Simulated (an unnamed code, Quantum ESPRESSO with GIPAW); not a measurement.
# From 27Al NMR to local structure in AlH3

A crystal of composition AlH3 (one database entry, not always the ambient form) has the 27Al spectrum and parameters below, calculated by GIPAW (PBEsol; quadrupolar values from a field gradient by the unnamed code; shifts against aqueous Al3+, scatter of the reference line 2 ppm; spans on the shift scale).

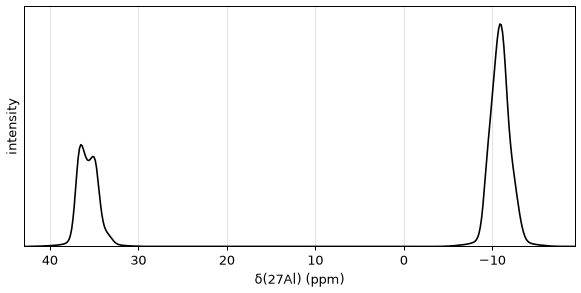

Simulated spectrum: 27Al fast MAS, 14.1 T (156.6 MHz), central transition to second order, lines broadened by 1 ppm; rigid lattice, with dipolar and J couplings and satellite transitions left out. Most prominent maxima (ppm: height): 36.5: 0.46, -10.9: 1.00.

| line | δ_iso (ppm) | relative area | span (ppm) | skew | \|C_Q\| (MHz) | η_Q |
| --- | --- | --- | --- | --- | --- | --- |
| A | 37.5 | 1 | 79.0 | -0.49 | 2.72 | 0.02 |
| B | -9.1 | 2 | 56.4 | -0.04 | 2.53 | 0.69 |

What coordination and symmetry does each Al site have?

B: η_Q above zero rules out an axis of order three or more. The areas settle A and B, whose multiplicities are unique. The structure behind these values (space group Pnnm; other structures could give like values):

| line | surroundings | neighbours | bonds (Å) | site symmetry |
| --- | --- | --- | --- | --- |
| A | AlH6 | 6 | 1.72 to 1.74 | 2/m |
| B | AlH6 | 6 | 1.68 to 1.77 | m |

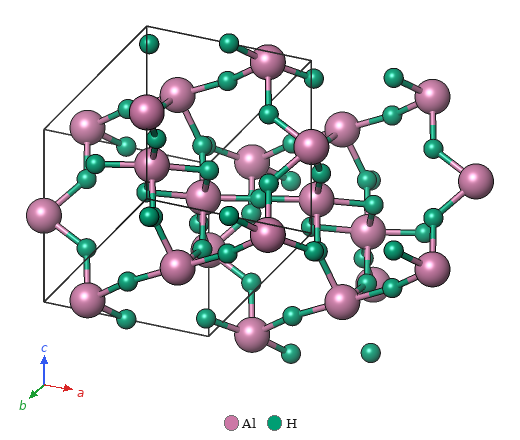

The structure (aluminium pink, hydrogen teal). Bonds to atoms that aren't drawn are left out. 2×1×1 cells are drawn. Some periodic images of atoms are drawn too.

Measured cost of this study's runs, whether or not they are used above (PBEsol, AlH3, 24 atoms, k-mesh 4×3×4), on shared hosts:

| program | run | cutoff | hardware | wall time |
| --- | --- | --- | --- | --- |
| unnamed code | SCF and fields at the nuclei | 420 eV | 4 threads of Arm Neoverse V2 | 1.5 s |

Each time is that of one step. Some steps read the files of earlier runs, which need not all be listed here.

[Hosts, paths, dates, database ids (printed as entryN), source tags and the programs' standing remarks are cut or masked in the printed files.]

[This study's Quantum ESPRESSO runs used a patched development version (8.0dev).]
